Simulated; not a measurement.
# CH2Si (singlet): PBE, r2SCAN, B97M-V, PBE0, B3LYP over a scan of the distance Si1–C2, cc-pVTZ

How well do these functionals follow the top wave-function level for CH2Si (singlet) over a scan of the distance Si1–C2?

The runs use an electronic-structure code, Gaussian basis; cc-pVTZ, all electrons in the functionals.

To be run: PBE, r2SCAN, B97M-V, PBE0, B3LYP, at 1.542 Å; 1.702 Å; 1.850 Å; 2.355 Å; 3.140 Å; 4.487 Å.

### Step 1. The geometry

The geometry derives from a PBE0/def2-TZVP stationary point (not a proven minimum). One bond is set to the value named and the two fragments are kept rigid.

4 atoms, charge 0, spin multiplicity 1.

Atoms are counted from 1 here; the program's logs count them from 0.

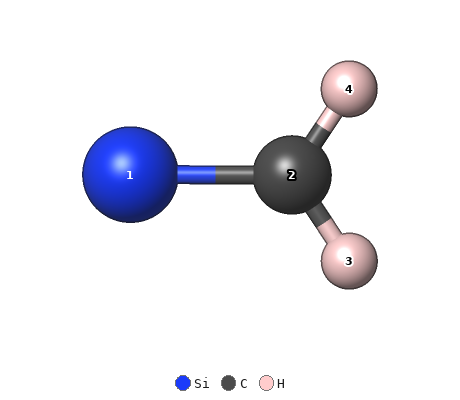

The geometry (silicon blue, carbon dark grey, hydrogen pink); atoms are numbered from 1 in the order of the file.

No dispersion term is added; B97M-V holds VV10 nonlocal correlation. B3LYP takes the VWN-RPA correlation.

The geometry shown and the zero of energy belong to the point 1.702 Å. The yardstick, RCCSDT(Q), and other wave-function levels (R restricted, U unrestricted, valence and pair active spaces) come from earlier runs.

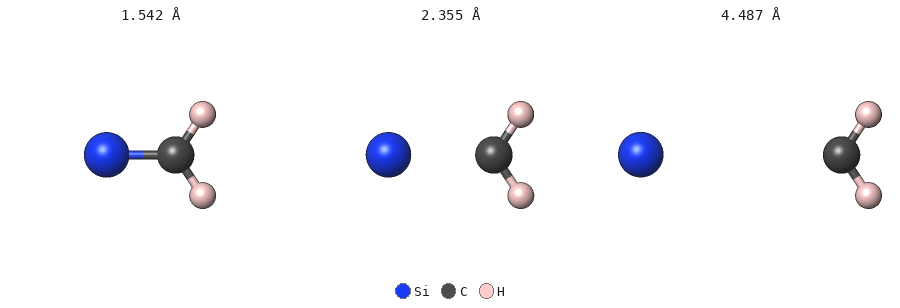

Three points of the scan; sticks are drawn by distance.

### Step 2. PBE, 1.542 Å

Contents of in.yaml:

```yaml
crystal:
  periodic: [false, false, false]
  atoms:
    - {symbol: Si, position_ang: [0.000000, 0.000000, 0.542402]}
    - {symbol: C, position_ang: [0.000000, 0.000000, -0.999598]}
    - {symbol: H, position_ang: [0.000000, -0.909276, -1.601166]}
    - {symbol: H, position_ang: [0.000000, 0.909276, -1.601166]}
basis:
  gaussian: {orbitals: cc-pVTZ}
hamiltonian: {xc: {name: PBE}}
output: {orbitals: {seedname: orbitals}}
```

On the command line:

```
> dft run in.yaml --threads 1 --pin off --events-out ev --progress --plain --max-ram 2816MiB --backend cpu
```

What it wrote (excerpt; [...] marks lines left out):

```text
Functional definition: PBE
  name "PBE"
  cite "Perdew, Burke & Ernzerhof, Phys. Rev. Lett. 77, 3865 (1996) doi:10.1103/PhysRevLett.77.3865"
  parent pbe
[...]
559 factors; their error is unknown
[...]
mean field -8939.12023362 eV, -328.5066094321 hartree, gradient 1.6e-5 eV, S^2 0.000000; 0 other end points of the search recorded, 0 dependent functions left out
reference -8939.12025859 eV, -328.5066103499 hartree; 11, 11 occupied and 81, 81 virtual orbitals, 559 factors
Total energy: -8939.12025859 eV, -328.5066103499 hartree
```

Wall time 0.67 s (1 thread of AMD EPYC 7R13, shared host).

### Step 3. PBE, 1.702 Å

Contents of in.yaml:

```yaml
crystal:
  periodic: [false, false, false]
  atoms:
    - {symbol: Si, position_ang: [0.000000, 0.000000, 0.595671]}
    - {symbol: C, position_ang: [0.000000, 0.000000, -1.106259]}
    - {symbol: H, position_ang: [0.000000, -0.909276, -1.707827]}
    - {symbol: H, position_ang: [0.000000, 0.909276, -1.707827]}
basis:
  gaussian: {orbitals: cc-pVTZ}
magnetization: {spin_polarized: true, initial_magnetization: 0}
hamiltonian: {xc: {name: PBE}}
output: {orbitals: {seedname: orbitals}}
```

Same command.

What it wrote (excerpt; [...] marks lines left out):

```text
Functional definition: PBE
  name "PBE"
  cite "Perdew, Burke & Ernzerhof, Phys. Rev. Lett. 77, 3865 (1996) doi:10.1103/PhysRevLett.77.3865"
  parent pbe
[...]
559 factors; their error is unknown
[...]
mean field -8939.77503495 eV, -328.5306729371 hartree, gradient 1.8e-5 eV, S^2 0.000000; 1 other end points of the search recorded, 0 dependent functions left out
reference -8939.77506001 eV, -328.5306738583 hartree; 11, 11 occupied and 81, 81 virtual orbitals, 559 factors
Total energy: -8939.77506001 eV, -328.5306738583 hartree
```

Wall time 1.2 s (1 thread of AMD EPYC 7R13, shared host).

From the report: ⟨S²⟩ of the determinant 0.000 (pure singlet: 0.00).

### Step 4. PBE, 1.850 Å

Contents of in.yaml:

```yaml
crystal:
  periodic: [false, false, false]
  atoms:
    - {symbol: Si, position_ang: [0.000000, 0.000000, 0.644990]}
    - {symbol: C, position_ang: [0.000000, 0.000000, -1.205010]}
    - {symbol: H, position_ang: [0.000000, -0.909276, -1.806578]}
    - {symbol: H, position_ang: [0.000000, 0.909276, -1.806578]}
basis:
  gaussian: {orbitals: cc-pVTZ}
magnetization: {spin_polarized: true, initial_magnetization: 0}
hamiltonian: {xc: {name: PBE}}
output: {orbitals: {seedname: orbitals}}
```

Launched as before.

What it wrote (excerpt; [...] marks lines left out):

```text
Functional definition: PBE
  name "PBE"
  cite "Perdew, Burke & Ernzerhof, Phys. Rev. Lett. 77, 3865 (1996) doi:10.1103/PhysRevLett.77.3865"
  parent pbe
[...]
559 factors; their error is unknown
[...]
mean field -8939.57444726 eV, -328.5233014757 hartree, gradient 5.5e-5 eV, S^2 0.000000; 6 other end points of the search recorded, 0 dependent functions left out
reference -8939.57447262 eV, -328.5233024076 hartree; 11, 11 occupied and 81, 81 virtual orbitals, 559 factors
Total energy: -8939.57447262 eV, -328.5233024076 hartree
```

Run time: 2.4 s. Hardware: 1 thread of AMD EPYC 7R13, shared host.

From the report: ⟨S²⟩ of the determinant 0.000 (pure singlet: 0.00).

From 1.702 Å: +4.6 kcal/mol.

### Step 5. PBE, 2.355 Å

Contents of in.yaml:

```yaml
crystal:
  periodic: [false, false, false]
  atoms:
    - {symbol: Si, position_ang: [0.000000, 0.000000, 0.813194]}
    - {symbol: C, position_ang: [0.000000, 0.000000, -1.541806]}
    - {symbol: H, position_ang: [0.000000, -0.909276, -2.143374]}
    - {symbol: H, position_ang: [0.000000, 0.909276, -2.143374]}
basis:
  gaussian: {orbitals: cc-pVTZ}
magnetization: {spin_polarized: true, initial_magnetization: 0}
hamiltonian: {xc: {name: PBE}}
output: {orbitals: {seedname: orbitals}}
```

The command is unchanged.

What it wrote (excerpt; [...] marks lines left out):

```text
Functional definition: PBE
  name "PBE"
  cite "Perdew, Burke & Ernzerhof, Phys. Rev. Lett. 77, 3865 (1996) doi:10.1103/PhysRevLett.77.3865"
  parent pbe
[...]
559 factors; their error is unknown
[...]
mean field -8937.36859159 eV, -328.4422377750 hartree, gradient 3.0e-6 eV, S^2 0.469602; 19 other end points of the search recorded, 0 dependent functions left out
reference -8937.36861998 eV, -328.4422388183 hartree; 11, 11 occupied and 81, 81 virtual orbitals, 559 factors
Total energy: -8937.36861998 eV, -328.4422388183 hartree
```

Wall time 11 s (1 thread of AMD EPYC 7R13, shared host).

From the report: ⟨S²⟩ of the determinant 0.470 (pure singlet: 0.00).

From 1.702 Å: +55.5 kcal/mol.

### Step 6. PBE, 3.140 Å

Contents of in.yaml:

```yaml
crystal:
  periodic: [false, false, false]
  atoms:
    - {symbol: Si, position_ang: [0.000000, 0.000000, 1.074660]}
    - {symbol: C, position_ang: [0.000000, 0.000000, -2.065340]}
    - {symbol: H, position_ang: [0.000000, -0.909276, -2.666908]}
    - {symbol: H, position_ang: [0.000000, 0.909276, -2.666908]}
basis:
  gaussian: {orbitals: cc-pVTZ}
magnetization: {spin_polarized: true, initial_magnetization: 0}
hamiltonian: {xc: {name: PBE}}
output: {orbitals: {seedname: orbitals}}
```

Same command.

What it wrote (excerpt; [...] marks lines left out):

```text
Functional definition: PBE
  name "PBE"
  cite "Perdew, Burke & Ernzerhof, Phys. Rev. Lett. 77, 3865 (1996) doi:10.1103/PhysRevLett.77.3865"
  parent pbe
[...]
559 factors; their error is unknown
[...]
mean field -8935.11412605 eV, -328.3593876943 hartree, gradient 3.4e-6 eV, S^2 1.173991; 18 other end points of the search recorded, 0 dependent functions left out
reference -8935.11415809 eV, -328.3593888719 hartree; 11, 11 occupied and 81, 81 virtual orbitals, 559 factors
Total energy: -8935.11415809 eV, -328.3593888719 hartree
```

It took 13 s on 1 thread of AMD EPYC 7R13, shared host.

From the report: ⟨S²⟩ of the determinant 1.174 (pure singlet: 0.00). The determinant of PBE (⟨S²⟩ 1.17) is far from a pure spin state, so its energy mixes those of several spin states; that is harmless only where they are near-degenerate.

From 1.702 Å: +107.5 kcal/mol.

### Step 7. PBE, 4.487 Å

Contents of in.yaml:

```yaml
crystal:
  periodic: [false, false, false]
  atoms:
    - {symbol: Si, position_ang: [0.000000, 0.000000, 3.666034]}
    - {symbol: C, position_ang: [0.000000, 0.000000, -0.820966]}
    - {symbol: H, position_ang: [0.000000, -0.909276, -1.422534]}
    - {symbol: H, position_ang: [0.000000, 0.909276, -1.422534]}
basis:
  gaussian: {orbitals: cc-pVTZ}
magnetization: {spin_polarized: true, initial_magnetization: 0}
hamiltonian: {xc: {name: PBE}}
output: {orbitals: {seedname: orbitals}}
```

The command is unchanged.

What it wrote (excerpt; [...] marks lines left out):

```text
Functional definition: PBE
  name "PBE"
  cite "Perdew, Burke & Ernzerhof, Phys. Rev. Lett. 77, 3865 (1996) doi:10.1103/PhysRevLett.77.3865"
  parent pbe
[...]
559 factors; their error is unknown
[...]
mean field -8934.20987922 eV, -328.3261572363 hartree, gradient 1.0e-6 eV, S^2 1.929185; 18 other end points of the search recorded, 0 dependent functions left out
reference -8934.20991599 eV, -328.3261585876 hartree; 11, 11 occupied and 81, 81 virtual orbitals, 559 factors
Total energy: -8934.20991599 eV, -328.3261585876 hartree
```

Wall time 31 s (1 thread of AMD EPYC 7R13, shared host).

From the report: ⟨S²⟩ of the determinant 1.929 (pure singlet: 0.00). The determinant of PBE (⟨S²⟩ 1.93) is far from a pure spin state, so its energy mixes those of several spin states; that is harmless only where they are near-degenerate.

From 1.702 Å: +128.3 kcal/mol.

### Step 8. r2SCAN, 1.542 Å

Contents of in.yaml:

```yaml
crystal:
  periodic: [false, false, false]
  atoms:
    - {symbol: Si, position_ang: [0.000000, 0.000000, 0.542402]}
    - {symbol: C, position_ang: [0.000000, 0.000000, -0.999598]}
    - {symbol: H, position_ang: [0.000000, -0.909276, -1.601166]}
    - {symbol: H, position_ang: [0.000000, 0.909276, -1.601166]}
basis:
  gaussian: {orbitals: cc-pVTZ}
hamiltonian: {xc: {name: r2SCAN}}
```

Same command.

What it wrote (excerpt; [...] marks lines left out):

```text
Functional definition: r2SCAN
  name "r2SCAN"
  cite "Furness, Kaplan, Ning, Perdew & Sun, J. Phys. Chem. Lett. 11, 8208 (2020) doi:10.1021/acs.jpclett.0c02405"
  cite "Furness, Kaplan, Ning, Perdew & Sun, J. Phys. Chem. Lett. 11, 9248 (2020) doi:10.1021/acs.jpclett.0c03077"
  parent r2scan
[...]
559 factors; their error is unknown
[...]
mean field -8943.17533208 eV, -328.6556315519 hartree, gradient 6.8e-5 eV, S^2 0.000000; 0 other end points of the search recorded, 0 dependent functions left out
reference -8943.17533963 eV, -328.6556318293 hartree; 11, 11 occupied and 81, 81 virtual orbitals, 559 factors
Total energy: -8943.17533963 eV, -328.6556318293 hartree
```

Wall time 1.1 s (1 thread of AMD EPYC 7R13, shared host).

### Step 9. r2SCAN, 1.702 Å

Contents of in.yaml:

```yaml
crystal:
  periodic: [false, false, false]
  atoms:
    - {symbol: Si, position_ang: [0.000000, 0.000000, 0.595671]}
    - {symbol: C, position_ang: [0.000000, 0.000000, -1.106259]}
    - {symbol: H, position_ang: [0.000000, -0.909276, -1.707827]}
    - {symbol: H, position_ang: [0.000000, 0.909276, -1.707827]}
basis:
  gaussian: {orbitals: cc-pVTZ}
magnetization: {spin_polarized: true, initial_magnetization: 0}
hamiltonian: {xc: {name: r2SCAN}}
```

Same command.

What it wrote (excerpt; [...] marks lines left out):

```text
Functional definition: r2SCAN
  name "r2SCAN"
  cite "Furness, Kaplan, Ning, Perdew & Sun, J. Phys. Chem. Lett. 11, 8208 (2020) doi:10.1021/acs.jpclett.0c02405"
  cite "Furness, Kaplan, Ning, Perdew & Sun, J. Phys. Chem. Lett. 11, 9248 (2020) doi:10.1021/acs.jpclett.0c03077"
  parent r2scan
[...]
559 factors; their error is unknown
[...]
mean field -8943.77802405 eV, -328.6777800735 hartree, gradient 3.1e-5 eV, S^2 0.000000; 3 other end points of the search recorded, 0 dependent functions left out
reference -8943.77803339 eV, -328.6777804166 hartree; 11, 11 occupied and 81, 81 virtual orbitals, 559 factors
Total energy: -8943.77803339 eV, -328.6777804166 hartree
```

It took 3.1 s on 1 thread of AMD EPYC 7R13, shared host.

From the report: ⟨S²⟩ of the determinant 0.000 (pure singlet: 0.00).

### Step 10. r2SCAN, 1.850 Å

Contents of in.yaml:

```yaml
crystal:
  periodic: [false, false, false]
  atoms:
    - {symbol: Si, position_ang: [0.000000, 0.000000, 0.644990]}
    - {symbol: C, position_ang: [0.000000, 0.000000, -1.205010]}
    - {symbol: H, position_ang: [0.000000, -0.909276, -1.806578]}
    - {symbol: H, position_ang: [0.000000, 0.909276, -1.806578]}
basis:
  gaussian: {orbitals: cc-pVTZ}
magnetization: {spin_polarized: true, initial_magnetization: 0}
hamiltonian: {xc: {name: r2SCAN}}
output: {forces: true}
```

Launched as before.

What it wrote (excerpt; [...] marks lines left out):

```text
Functional definition: r2SCAN
  name "r2SCAN"
  cite "Furness, Kaplan, Ning, Perdew & Sun, J. Phys. Chem. Lett. 11, 8208 (2020) doi:10.1021/acs.jpclett.0c02405"
  cite "Furness, Kaplan, Ning, Perdew & Sun, J. Phys. Chem. Lett. 11, 9248 (2020) doi:10.1021/acs.jpclett.0c03077"
  parent r2scan
[...]
559 factors; their error is unknown
[...]
Total energy: -8943.52155775 eV, -328.6683551105 hartree
Atom 0 at     0.000000     0.000000     0.644990 Å, force    -0.000000    -0.000000    -3.265829 eV/Å
Atom 1 at     0.000000     0.000000    -1.205010 Å, force     0.000000    -0.000000     3.066037 eV/Å
Atom 2 at     0.000000    -0.909276    -1.806578 Å, force    -0.000000    -0.020302     0.099896 eV/Å
Atom 3 at     0.000000     0.909276    -1.806578 Å, force    -0.000000     0.020302     0.099896 eV/Å
Dipole moment:     0.000000     0.000000     0.050252 e Å
```

Wall time 8 s (1 thread of AMD EPYC 7R13, shared host).

From the report: ⟨S²⟩ of the determinant 0.000 (pure singlet: 0.00).

From 1.702 Å: +5.9 kcal/mol.

### Step 11. r2SCAN, 2.355 Å

Contents of in.yaml:

```yaml
crystal:
  periodic: [false, false, false]
  atoms:
    - {symbol: Si, position_ang: [0.000000, 0.000000, 0.813194]}
    - {symbol: C, position_ang: [0.000000, 0.000000, -1.541806]}
    - {symbol: H, position_ang: [0.000000, -0.909276, -2.143374]}
    - {symbol: H, position_ang: [0.000000, 0.909276, -2.143374]}
basis:
  gaussian: {orbitals: cc-pVTZ}
magnetization: {spin_polarized: true, initial_magnetization: 0}
hamiltonian: {xc: {name: r2SCAN}}
```

Launched as before.

What it wrote (excerpt; [...] marks lines left out):

```text
Functional definition: r2SCAN
  name "r2SCAN"
  cite "Furness, Kaplan, Ning, Perdew & Sun, J. Phys. Chem. Lett. 11, 8208 (2020) doi:10.1021/acs.jpclett.0c02405"
  cite "Furness, Kaplan, Ning, Perdew & Sun, J. Phys. Chem. Lett. 11, 9248 (2020) doi:10.1021/acs.jpclett.0c03077"
  parent r2scan
[...]
559 factors; their error is unknown
[...]
mean field -8941.37433250 eV, -328.5894460382 hartree, gradient 4.2e-6 eV, S^2 0.732414; 16 other end points of the search recorded, 0 dependent functions left out
reference -8941.37434273 eV, -328.5894464140 hartree; 11, 11 occupied and 81, 81 virtual orbitals, 559 factors
Total energy: -8941.37434273 eV, -328.5894464140 hartree
```

Run time: 30 s. Hardware: 1 thread of AMD EPYC 7R13, shared host.

From the report: ⟨S²⟩ of the determinant 0.732 (pure singlet: 0.00). The determinant of r2SCAN (⟨S²⟩ 0.73) is far from a pure spin state, so its energy mixes those of several spin states; that is harmless only where they are near-degenerate.

From 1.702 Å: +55.4 kcal/mol.

### Step 12. r2SCAN, 3.140 Å

Contents of in.yaml:

```yaml
crystal:
  periodic: [false, false, false]
  atoms:
    - {symbol: Si, position_ang: [0.000000, 0.000000, 1.074660]}
    - {symbol: C, position_ang: [0.000000, 0.000000, -2.065340]}
    - {symbol: H, position_ang: [0.000000, -0.909276, -2.666908]}
    - {symbol: H, position_ang: [0.000000, 0.909276, -2.666908]}
basis:
  gaussian: {orbitals: cc-pVTZ}
magnetization: {spin_polarized: true, initial_magnetization: 0}
hamiltonian: {xc: {name: r2SCAN}}
```

Same command.

What it wrote (excerpt; [...] marks lines left out):

```text
Functional definition: r2SCAN
  name "r2SCAN"
  cite "Furness, Kaplan, Ning, Perdew & Sun, J. Phys. Chem. Lett. 11, 8208 (2020) doi:10.1021/acs.jpclett.0c02405"
  cite "Furness, Kaplan, Ning, Perdew & Sun, J. Phys. Chem. Lett. 11, 9248 (2020) doi:10.1021/acs.jpclett.0c03077"
  parent r2scan
[...]
559 factors; their error is unknown
[...]
mean field -8939.22545667 eV, -328.5104763080 hartree, gradient 1.1e-6 eV, S^2 1.465549; 15 other end points of the search recorded, 0 dependent functions left out
reference -8939.22546794 eV, -328.5104767221 hartree; 11, 11 occupied and 81, 81 virtual orbitals, 559 factors
Total energy: -8939.22546794 eV, -328.5104767221 hartree
```

Run time: 38 s. Hardware: 1 thread of AMD EPYC 7R13, shared host.

From the report: ⟨S²⟩ of the determinant 1.466 (pure singlet: 0.00). The determinant of r2SCAN (⟨S²⟩ 1.47) is far from a pure spin state, so its energy mixes those of several spin states; that is harmless only where they are near-degenerate.

From 1.702 Å: +105.0 kcal/mol.

### Step 13. r2SCAN, 4.487 Å

Contents of in.yaml:

```yaml
crystal:
  periodic: [false, false, false]
  atoms:
    - {symbol: Si, position_ang: [0.000000, 0.000000, 3.666034]}
    - {symbol: C, position_ang: [0.000000, 0.000000, -0.820966]}
    - {symbol: H, position_ang: [0.000000, -0.909276, -1.422534]}
    - {symbol: H, position_ang: [0.000000, 0.909276, -1.422534]}
basis:
  gaussian: {orbitals: cc-pVTZ}
magnetization: {spin_polarized: true, initial_magnetization: 0}
hamiltonian: {xc: {name: r2SCAN}}
output: {forces: true}
```

The command is unchanged.

What it wrote:

```text
Functional definition: r2SCAN
  name "r2SCAN"
  cite "Furness, Kaplan, Ning, Perdew & Sun, J. Phys. Chem. Lett. 11, 8208 (2020) doi:10.1021/acs.jpclett.0c02405"
  cite "Furness, Kaplan, Ning, Perdew & Sun, J. Phys. Chem. Lett. 11, 9248 (2020) doi:10.1021/acs.jpclett.0c03077"
  parent r2scan
  parameter k0 = 0.174
  parameter k1 = 0.065
  parameter a1 = 4.9479
  exchange = r2scan_x(k0 = k0, k1 = k1, a1 = a1)
  correlation = r2scan_c
559 factors; their error is unknown
mean field evaluation 1: about -8898.9098 eV, gradient 5.8e1 eV
mean field evaluation 2: about -8553.9521 eV, gradient 9.9e1 eV
mean field evaluation 4: about -8787.8385 eV, gradient 6.3e1 eV
mean field evaluation 8: about -8927.6152 eV, gradient 3.0e1 eV
mean field evaluation 16: about -8937.3991 eV, gradient 2.7e0 eV
mean field evaluation 32: about -8938.1251 eV, gradient 2.5e-5 eV
mean field evaluation 64: about -8938.0845 eV, gradient 9.8e-2 eV
mean field evaluation 96: about -8935.3847 eV, gradient 1.1e1 eV
mean field evaluation 128: about -8938.5713 eV, gradient 4.3e-4 eV
mean field evaluation 160: about -8938.5713 eV, gradient 8.7e-7 eV
mean field evaluation 192: about -8938.5713 eV, gradient 1.6e-2 eV
mean field evaluation 224: about -8937.7215 eV, gradient 9.0e0 eV
mean field -8938.57268791 eV, -328.4864874985 hartree, gradient 2.0e-6 eV, S^2 1.986141; 13 other end points of the search recorded, 0 dependent functions left out
the calculation of the forces begins
reference -8938.57270080 eV, -328.4864879723 hartree; 11, 11 occupied and 81, 81 virtual orbitals, 559 factors
Total energy: -8938.57270080 eV, -328.4864879723 hartree
Atom 0 at     0.000000     0.000000     3.666034 Å, force    -0.000000     0.000000    -0.089769 eV/Å
Atom 1 at     0.000000     0.000000    -0.820966 Å, force    -0.000000    -0.000000    -1.611552 eV/Å
Atom 2 at     0.000000    -0.909276    -1.422534 Å, force     0.000000    -0.419172     0.850660 eV/Å
Atom 3 at     0.000000     0.909276    -1.422534 Å, force     0.000000     0.419172     0.850660 eV/Å
Dipole moment:    -0.000000     0.000000    -0.069929 e Å
```

Run time: 50 s. Hardware: 1 thread of AMD EPYC 7R13, shared host.

From the report: ⟨S²⟩ of the determinant 1.986 (pure singlet: 0.00). The determinant of r2SCAN (⟨S²⟩ 1.99) is far from a pure spin state, so its energy mixes those of several spin states; that is harmless only where they are near-degenerate.

From 1.702 Å: +120.0 kcal/mol.

### Step 14. B97M-V, 1.542 Å

Contents of in.yaml:

```yaml
crystal:
  periodic: [false, false, false]
  atoms:
    - {symbol: Si, position_ang: [0.000000, 0.000000, 0.542402]}
    - {symbol: C, position_ang: [0.000000, 0.000000, -0.999598]}
    - {symbol: H, position_ang: [0.000000, -0.909276, -1.601166]}
    - {symbol: H, position_ang: [0.000000, 0.909276, -1.601166]}
basis:
  gaussian: {orbitals: cc-pVTZ}
hamiltonian: {xc: {name: B97M-V}}
```

The command is unchanged.

What it wrote (excerpt; [...] marks lines left out):

```text
Functional definition: B97M-V
  name "B97M-V"
  cite "Mardirossian & Head-Gordon, J. Chem. Phys. 142, 074111 (2015) doi:10.1063/1.4907719"
  cite "Becke, J. Chem. Phys. 107, 8554 (1997) doi:10.1063/1.475007"
  cite "Vydrov & Van Voorhis, J. Chem. Phys. 133, 244103 (2010) doi:10.1063/1.3521275"
  # Of w^i u^j: cxij and so on, Table III.
[...]
  gx(w, u) = cx00 + cx01*u + cx02*u^2 + (cx10 + cx11*u)*w
[...]
  gos(w, u) = cos00 + cos01*u + cos03*u^3 + cos10*w + cos32*w^3*u^2
[...]
      + integral(e_c_pw_mod_opposite_spin*gos(b97_w_opposite, b97_u_opposite)) + vv10(b, c)
559 factors; their error is unknown
[...]
mean field -8942.78885684 eV, -328.6414288489 hartree, gradient 6.4e-5 eV, S^2 0.000000; 0 other end points of the search recorded, 0 dependent functions left out
reference -8942.78889663 eV, -328.6414303110 hartree; 11, 11 occupied and 81, 81 virtual orbitals, 559 factors
Total energy: -8942.78889663 eV, -328.6414303110 hartree
```

Wall time 2.3 s (1 thread of AMD EPYC 7R13, shared host).

### Step 15. B97M-V, 1.702 Å

Contents of in.yaml:

```yaml
crystal:
  periodic: [false, false, false]
  atoms:
    - {symbol: Si, position_ang: [0.000000, 0.000000, 0.595671]}
    - {symbol: C, position_ang: [0.000000, 0.000000, -1.106259]}
    - {symbol: H, position_ang: [0.000000, -0.909276, -1.707827]}
    - {symbol: H, position_ang: [0.000000, 0.909276, -1.707827]}
basis:
  gaussian: {orbitals: cc-pVTZ}
magnetization: {spin_polarized: true, initial_magnetization: 0}
hamiltonian: {xc: {name: B97M-V}}
```

The command is unchanged.

What it wrote (excerpt; [...] marks lines left out):

```text
Functional definition: B97M-V
  name "B97M-V"
  cite "Mardirossian & Head-Gordon, J. Chem. Phys. 142, 074111 (2015) doi:10.1063/1.4907719"
  cite "Becke, J. Chem. Phys. 107, 8554 (1997) doi:10.1063/1.475007"
  cite "Vydrov & Van Voorhis, J. Chem. Phys. 133, 244103 (2010) doi:10.1063/1.3521275"
  # Of w^i u^j: cxij and so on, Table III.
[...]
  gx(w, u) = cx00 + cx01*u + cx02*u^2 + (cx10 + cx11*u)*w
[...]
  gos(w, u) = cos00 + cos01*u + cos03*u^3 + cos10*w + cos32*w^3*u^2
[...]
      + integral(e_c_pw_mod_opposite_spin*gos(b97_w_opposite, b97_u_opposite)) + vv10(b, c)
559 factors; their error is unknown
[...]
mean field -8943.37111811 eV, -328.6628265557 hartree, gradient 3.0e-5 eV, S^2 0.000000; 0 other end points of the search recorded, 0 dependent functions left out
reference -8943.37115831 eV, -328.6628280330 hartree; 11, 11 occupied and 81, 81 virtual orbitals, 559 factors
Total energy: -8943.37115831 eV, -328.6628280330 hartree
```

It took 3.9 s on 1 thread of AMD EPYC 7R13, shared host; peak memory 0.25 GiB.

From the report: ⟨S²⟩ of the determinant 0.000 (pure singlet: 0.00).

[end of part 1 of 3]
